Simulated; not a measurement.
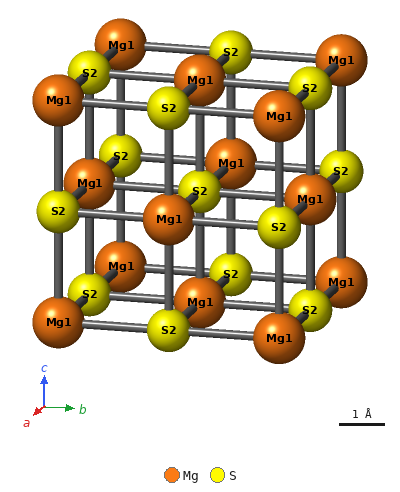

Figure 1. The structure as given in the input (ball-and-stick view of the cell 4 times as large as that of the calculation, set on its symmetry axes, seen slightly off an axis; atoms are numbered from 1 in the order of the input). Near neighbours in the crystal (not all of them lie inside the picture): Mg has 6 S at 2.58 Å; S has 6 Mg at 2.58 Å.

Phonon calculation, with input and output: MgS (part 1 of 2)

System: MgS (Fm-3m, 2 atoms in the cell).
Method: DFT, r2SCAN, all-electron LAPW, scalar-relativistic; harmonic phonons by finite displacements, no spin polarisation.

The structure derives from an entry of the Crystallography Open Database. Its volume is 0.97 times that of the source entry. It belongs to a series of runs on one base structure; here: volume scaled by 0.970. Figures and captions count atoms from 1; the log counts them from 0 in places.

## Input
```yaml
crystal:
  lattice:
    - [0.0, 2.57536891024, 2.57536891024]
    - [2.57536891024, 0.0, 2.57536891024]
    - [2.57536891024, 2.57536891024, 0.0]
  atoms:
    - { symbol: Mg, position: [0.0, 0.0, 0.0] }
    - { symbol: S, position: [0.5, 0.5, 0.5] }
kpoints:
  mp_grid: { grid: [6, 6, 6] }
scf:
  occupations: { method: fixed }
hamiltonian:
  xc: r2scan
  pseudopotentials: { kind: all_electron, lapw: { basis_error: 0.0005 } }
phonons:
  qmesh: [2, 2, 2]
  qpath:
    path:
      - [0.0, 0.0, 0.0]
      - [0.5, 0.0, 0.5]
      - [0.625, 0.25, 0.625]
      - [0.375, 0.375, 0.75]
      - [0.0, 0.0, 0.0]
      - [0.5, 0.5, 0.5]
      - [0.5, 0.25, 0.75]
      - [0.5, 0.0, 0.5]
    npoints: 6
  temperatures: { t_min: 0, t_max: 1000, t_step: 100 }
```

Launched with:
```bash
dft run input.yaml --threads 2 --pin off --max-ram 5120MiB --backend cpu --events-out ev --progress --plain --runs-dir out
```

## What the program printed
```
LAPW: plane waves up to 7.561 Å⁻¹, error target 5.0e-4 eV per atom; small_component_spin mean_spin; Mg in spheres of 1.279 Å, 10 of its electrons in bands, Dirac shells []; S in spheres of 1.219 Å, 14 of its electrons in bands, Dirac shells [] (how accurate: hamiltonian.pseudopotentials.lapw.basis_error, Limitations)
Engine: dft, aarch64-unknown-linux-gnu
Pseudopotentials: kind: all_electron
Pseudopotential: Mg, LAPW, valence charge 10, lapw/all_electron/scalar/gaussian/Mg, Koelling and Harmon's equation, gaussian nucleus
Pseudopotential: S, LAPW, valence charge 14, lapw/all_electron/scalar/gaussian/S, Koelling and Harmon's equation, gaussian nucleus
Functional definition: r2SCAN
  parameter k0 = 0.174
  parameter k1 = 0.065
  parameter a1 = 4.9479
  exchange = r2scan_x(k0 = k0, k1 = k1, a1 = a1)
  correlation = r2scan_c
davidson cushion auto → on  (no smearing: the cushion is to keep the highest requested band from converging to the state above it; pin scf.eigensolver.cushion to override)
Crystal: 4 atoms, lattice volume = 68.325 Å³
Basis set: ecut = 217.82512124524084 eV, 513 PW (Γ), FFT grids on a1, a2, −a1+a2+a3, exchange–correlation at level 3
Bands: 29, of which v1, the nominal top of the filled ones, is band 24 counted from 1 (23 counted from 0)
Symmetry: 32 space group operations
k-points: 20 of 108
Non-local potential: Mg, projectors of the file, none
Non-local potential: S, projectors of the file, none
Initial density: superposition of atomic densities (chi_scale 0.1, normalization cell, long waves kept (reshape's long-wave potential 0.00 eV rms))
Initial wavefunctions: plane waves of lowest kinetic energy (no species holds an atomic orbital)
Functional: x = r2scan, c = r2scan; τ floored in thin density (d = 2e-4 eV/Å³)
iter 1 solved again at ethr=4.12e-3 eV; its pass at ethr=1.00e-1 eV (dr2=1.98e0 eV) is discarded
SCF iter   1: F=—  HF=-32648.258388 eV  |F-HF|=—  |Δ(HF+E_count)|=         —  Δρ=4.09e-2  dr2=1.98e0  dr2_τ=3.16e-1  ethr=4.12e-3  ⟨swp⟩=2.0  Hψ=4067  notcnv=0
preconditioner: auto → Resta (q_TF=auto, 2.572 Å⁻¹)  ε∞=3.2  [insulator: Δε(μ)=4.154 eV  Ē_g=12.030 eV  n_scr=20 (ndim 8)  ℏωp=18.0 eV  f_vac=0.000  ε∞_Penn≈3.2]
SCF iter   2: F=—  HF=-32648.043921 eV  |F-HF|=—  |Δ(HF+E_count)|=   2.14e-1  Δρ=2.15e-2  dr2=5.58e-1  dr2_τ=1.20e-3  ethr=4.12e-3  ⟨swp⟩=2.0  Hψ=1760  notcnv=0
SCF iter   3: F=—  HF=-32648.126380 eV  |F-HF|=—  |Δ(HF+E_count)|=   8.25e-2  Δρ=7.61e-3  dr2=6.98e-2  dr2_τ=7.47e-4  ethr=1.16e-3  ⟨swp⟩=2.0  Hψ=1745  notcnv=0
iter 4 solved again at ethr=1.22e-6 eV; its pass at ethr=1.45e-4 eV (dr2=5.84e-4 eV) is discarded
SCF iter   4: F=—  HF=-32648.137131 eV  |F-HF|=—  |Δ(HF+E_count)|=         —  Δρ=9.99e-4  dr2=5.80e-4  dr2_τ=3.03e-3  ethr=1.22e-6  ⟨swp⟩=3.0  Hψ=3146  notcnv=0  defer=2
the basis was enlarged: its passes take 2.5 MiB over the memory plan, 2 of 2 planned eigensolver slots
SCF iter   5: F=—  HF=-32648.136800 eV  |F-HF|=—  |Δ(HF+E_count)|=   3.30e-4  Δρ=1.54e-4  dr2=1.86e-5  dr2_τ=8.34e-6  ethr=1.21e-6  ⟨swp⟩=3.1  Hψ=1935  notcnv=0  defer=1
SCF iter   6: F=—  HF=-32648.136805 eV  |F-HF|=—  |Δ(HF+E_count)|=   4.70e-6  Δρ=5.30e-5  dr2=2.55e-6  dr2_τ=2.39e-6  ethr=3.87e-8  ⟨swp⟩=3.1  Hψ=1843  notcnv=0  defer=2
SCF iter   7: F=—  HF=-32648.136806 eV  |F-HF|=—  |Δ(HF+E_count)|=   5.91e-7  Δρ=1.25e-5  dr2=1.42e-7  dr2_τ=1.51e-7  ethr=5.31e-9  ⟨swp⟩=3.5  Hψ=1890  notcnv=0  defer=1
SCF iter   8: F=—  HF=-32648.136806 eV  |F-HF|=—  |Δ(HF+E_count)|=   1.57e-8  Δρ=3.54e-6  dr2=8.62e-9  dr2_τ=1.23e-9  ethr=2.97e-10  ⟨swp⟩=3.0  Hψ=1916  notcnv=0  defer=1
SCF iter   9: F=-32648.136806 eV  HF=-32648.136806 eV  |F-HF|=3.27e-11  |Δ(HF+E_count)|=  8.15e-10  Δρ=6.01e-7  dr2=3.60e-10  dr2_τ=4.41e-11  ethr=1.80e-11  ⟨swp⟩=3.0  Hψ=1928  notcnv=0  defer=1
SCF 1 converged in 9 iterations: F = -32648.136806 eV  dr2 = 3.60e-10
Initial density: handed on by an earlier stage of this run
Initial wavefunctions: those handed on with the density
iter 1 solved again at ethr=1.00e-12 eV; its pass at ethr=1.00e-1 eV (dr2=2.64e-10 eV) is discarded
SCF iter   1: F=—  HF=-32648.136805 eV  |F-HF|=—  |Δ(HF+E_count)|=         —  Δρ=5.88e-7  dr2=2.70e-10  dr2_τ=5.67e-11  ethr=4.25e-12 (applied; sched 1.00e-12)  ⟨swp⟩=4.0  Hψ=2998  notcnv=0
preconditioner: auto → Resta (q_TF=auto, 2.572 Å⁻¹)  ε∞=3.4  [insulator: Δε(μ)=3.526 eV  Ē_g=11.626 eV  n_scr=20 (ndim 8)  ℏωp=18.0 eV  f_vac=0.000  ε∞_Penn≈3.4]
SCF iter   2: F=-32648.136806 eV  HF=-32648.136806 eV  |F-HF|=1.16e-9  |Δ(HF+E_count)|=   5.66e-7  Δρ=4.17e-7  dr2=1.67e-10  dr2_τ=5.70e-12  ethr=5.28e-12 (applied; sched 1.00e-12)  ⟨swp⟩=4.0  Hψ=2279  notcnv=0
SCF 2 converged in 2 iterations: F = -32648.136806 eV  dr2 = 1.67e-10
Symmetry: 2 space group operations
k-points: 34 of 108 (time reversal used)
Initial wavefunctions: plane waves of lowest kinetic energy (no species holds an atomic orbital; no wavefunctions were taken with the density)
iter 1 solved again at ethr=2.75e-7 eV; its pass at ethr=1.00e-1 eV (dr2=1.32e-4 eV) is discarded
SCF iter   1: F=—  HF=-32648.136624 eV  |F-HF|=—  |Δ(HF+E_count)|=         —  Δρ=3.13e-4  dr2=1.23e-4  dr2_τ=1.37e-6  ethr=2.75e-7  ⟨swp⟩=7.1  Hψ=8811  notcnv=0
SCF iter   2: F=—  HF=-32648.136610 eV  |F-HF|=—  |Δ(HF+E_count)|=   1.47e-5  Δρ=1.54e-4  dr2=2.49e-5  dr2_τ=8.08e-8  ethr=2.56e-7  ⟨swp⟩=3.1  Hψ=3101  notcnv=0
iter 3 solved again at ethr=2.57e-9 eV; its pass at ethr=5.18e-8 eV (dr2=1.23e-6 eV) is discarded
SCF iter   3: F=—  HF=-32648.136613 eV  |F-HF|=—  |Δ(HF+E_count)|=   3.02e-6  Δρ=4.00e-5  dr2=1.23e-6  dr2_τ=1.08e-8  ethr=2.57e-9  ⟨swp⟩=2.1  Hψ=5434  notcnv=0  defer=3
SCF iter   4: F=—  HF=-32648.136613 eV  |F-HF|=—  |Δ(HF+E_count)|=   8.60e-7  Δρ=5.19e-6  dr2=2.35e-8  dr2_τ=8.85e-10  ethr=2.56e-9  ⟨swp⟩=3.1  Hψ=3321  notcnv=0  defer=2
SCF iter   5: F=—  HF=-32648.136614 eV  |F-HF|=—  |Δ(HF+E_count)|=   1.43e-8  Δρ=1.49e-6  dr2=1.46e-9  dr2_τ=2.42e-10  ethr=4.89e-11  ⟨swp⟩=3.1  Hψ=3366  notcnv=0  defer=1
SCF iter   6: F=-32648.136614 eV  HF=-32648.136614 eV  |F-HF|=1.13e-10  |Δ(HF+E_count)|=  6.22e-10  Δρ=2.97e-7  dr2=4.78e-11  dr2_τ=3.29e-11  ethr=4.43e-12 (applied; sched 3.04e-12)  ⟨swp⟩=3.0  Hψ=3348  notcnv=0  defer=1
SCF 3 converged in 6 iterations: F = -32648.136614 eV  dr2 = 4.78e-11
iter 1 solved again at ethr=7.26e-7 eV; its pass at ethr=1.00e-1 eV (dr2=3.48e-4 eV) is discarded
SCF iter   1: F=—  HF=-32648.136608 eV  |F-HF|=—  |Δ(HF+E_count)|=         —  Δρ=4.72e-4  dr2=3.40e-4  dr2_τ=2.82e-6  ethr=7.26e-7  ⟨swp⟩=5.8  Hψ=8339  notcnv=0
SCF iter   2: F=—  HF=-32648.136526 eV  |F-HF|=—  |Δ(HF+E_count)|=   8.20e-5  Δρ=2.39e-4  dr2=7.59e-5  dr2_τ=8.77e-8  ethr=7.09e-7  ⟨swp⟩=2.9  Hψ=3047  notcnv=0  defer=4
iter 3 solved again at ethr=8.88e-9 eV; its pass at ethr=1.58e-7 eV (dr2=4.26e-6 eV) is discarded
SCF iter   3: F=—  HF=-32648.136519 eV  |F-HF|=—  |Δ(HF+E_count)|=   7.78e-6  Δρ=6.97e-5  dr2=4.26e-6  dr2_τ=4.73e-8  ethr=8.88e-9  ⟨swp⟩=2.1  Hψ=5435  notcnv=0  defer=1
SCF iter   4: F=—  HF=-32648.136521 eV  |F-HF|=—  |Δ(HF+E_count)|=   2.83e-6  Δρ=9.74e-6  dr2=6.48e-8  dr2_τ=1.30e-9  ethr=8.87e-9  ⟨swp⟩=3.0  Hψ=3412  notcnv=0  defer=3
SCF iter   5: F=—  HF=-32648.136521 eV  |F-HF|=—  |Δ(HF+E_count)|=   9.22e-8  Δρ=2.67e-6  dr2=3.98e-9  dr2_τ=3.94e-10  ethr=1.35e-10  ⟨swp⟩=3.2  Hψ=3442  notcnv=0  defer=4
SCF iter   6: F=-32648.136521 eV  HF=-32648.136521 eV  |F-HF|=1.31e-10  |Δ(HF+E_count)|=   4.52e-9  Δρ=3.43e-7  dr2=6.46e-11  dr2_τ=6.12e-11  ethr=8.30e-12  ⟨swp⟩=3.2  Hψ=3441  notcnv=0  defer=2
SCF 4 converged in 6 iterations: F = -32648.136521 eV  dr2 = 6.46e-11
Basis set: ecut = 217.82512124524084 eV, 501 PW (Γ), FFT grids on a1, a2, −a2+a3, exchange–correlation at level 3
Symmetry: 24 space group operations
k-points: 16 of 108
iter 1 solved again at ethr=4.12e-3 eV; its pass at ethr=1.00e-1 eV (dr2=1.98e0 eV) is discarded
SCF iter   1: F=—  HF=-32648.258381 eV  |F-HF|=—  |Δ(HF+E_count)|=         —  Δρ=4.08e-2  dr2=1.98e0  dr2_τ=3.16e-1  ethr=4.12e-3  ⟨swp⟩=2.0  Hψ=3244  notcnv=0
preconditioner: auto → Resta (q_TF=auto, 2.572 Å⁻¹)  ε∞=3.3  [insulator: Δε(μ)=4.154 eV  Ē_g=11.965 eV  n_scr=22 (ndim 8)  ℏωp=18.0 eV  f_vac=0.000  ε∞_Penn≈3.3]
SCF iter   2: F=—  HF=-32648.044151 eV  |F-HF|=—  |Δ(HF+E_count)|=   2.14e-1  Δρ=2.15e-2  dr2=5.60e-1  dr2_τ=1.18e-3  ethr=4.12e-3  ⟨swp⟩=2.0  Hψ=1408  notcnv=0
SCF iter   3: F=—  HF=-32648.126392 eV  |F-HF|=—  |Δ(HF+E_count)|=   8.22e-2  Δρ=7.63e-3  dr2=7.03e-2  dr2_τ=7.47e-4  ethr=1.17e-3  ⟨swp⟩=2.1  Hψ=1394  notcnv=0
iter 4 solved again at ethr=1.23e-6 eV; its pass at ethr=1.46e-4 eV (dr2=5.88e-4 eV) is discarded
SCF iter   4: F=—  HF=-32648.137131 eV  |F-HF|=—  |Δ(HF+E_count)|=         —  Δρ=1.00e-3  dr2=5.84e-4  dr2_τ=3.06e-3  ethr=1.23e-6  ⟨swp⟩=3.2  Hψ=2520  notcnv=0  defer=1
the basis was enlarged: its passes take 2.5 MiB over the memory plan, 2 of 2 planned eigensolver slots
SCF iter   5: F=—  HF=-32648.136799 eV  |F-HF|=—  |Δ(HF+E_count)|=   3.32e-4  Δρ=1.56e-4  dr2=1.89e-5  dr2_τ=8.39e-6  ethr=1.22e-6  ⟨swp⟩=3.1  Hψ=1550  notcnv=0
SCF iter   6: F=—  HF=-32648.136805 eV  |F-HF|=—  |Δ(HF+E_count)|=   6.16e-6  Δρ=5.33e-5  dr2=2.59e-6  dr2_τ=2.45e-6  ethr=3.95e-8  ⟨swp⟩=3.0  Hψ=1466  notcnv=0
SCF iter   7: F=—  HF=-32648.136806 eV  |F-HF|=—  |Δ(HF+E_count)|=   5.82e-7  Δρ=1.26e-5  dr2=1.45e-7  dr2_τ=1.55e-7  ethr=5.39e-9  ⟨swp⟩=3.0  Hψ=1504  notcnv=0
SCF iter   8: F=—  HF=-32648.136806 eV  |F-HF|=—  |Δ(HF+E_count)|=   1.55e-8  Δρ=3.59e-6  dr2=8.84e-9  dr2_τ=1.26e-9  ethr=3.03e-10  ⟨swp⟩=3.0  Hψ=1523  notcnv=0
SCF iter   9: F=-32648.136806 eV  HF=-32648.136806 eV  |F-HF|=1.82e-11  |Δ(HF+E_count)|=   1.08e-9  Δρ=6.07e-7  dr2=3.66e-10  dr2_τ=4.45e-11  ethr=1.84e-11  ⟨swp⟩=3.0  Hψ=1541  notcnv=0
SCF 5 converged in 9 iterations: F = -32648.136806 eV  dr2 = 3.66e-10
iter 1 solved again at ethr=1.50e-7 eV; its pass at ethr=1.00e-1 eV (dr2=7.19e-5 eV) is discarded
```

Timing: the r2SCAN phonon run behind this took 56 s of wall time on 2 threads of Arm Neoverse V2, with a peak memory of 0.42 GiB. The host was shared with other jobs. The program was a development build.
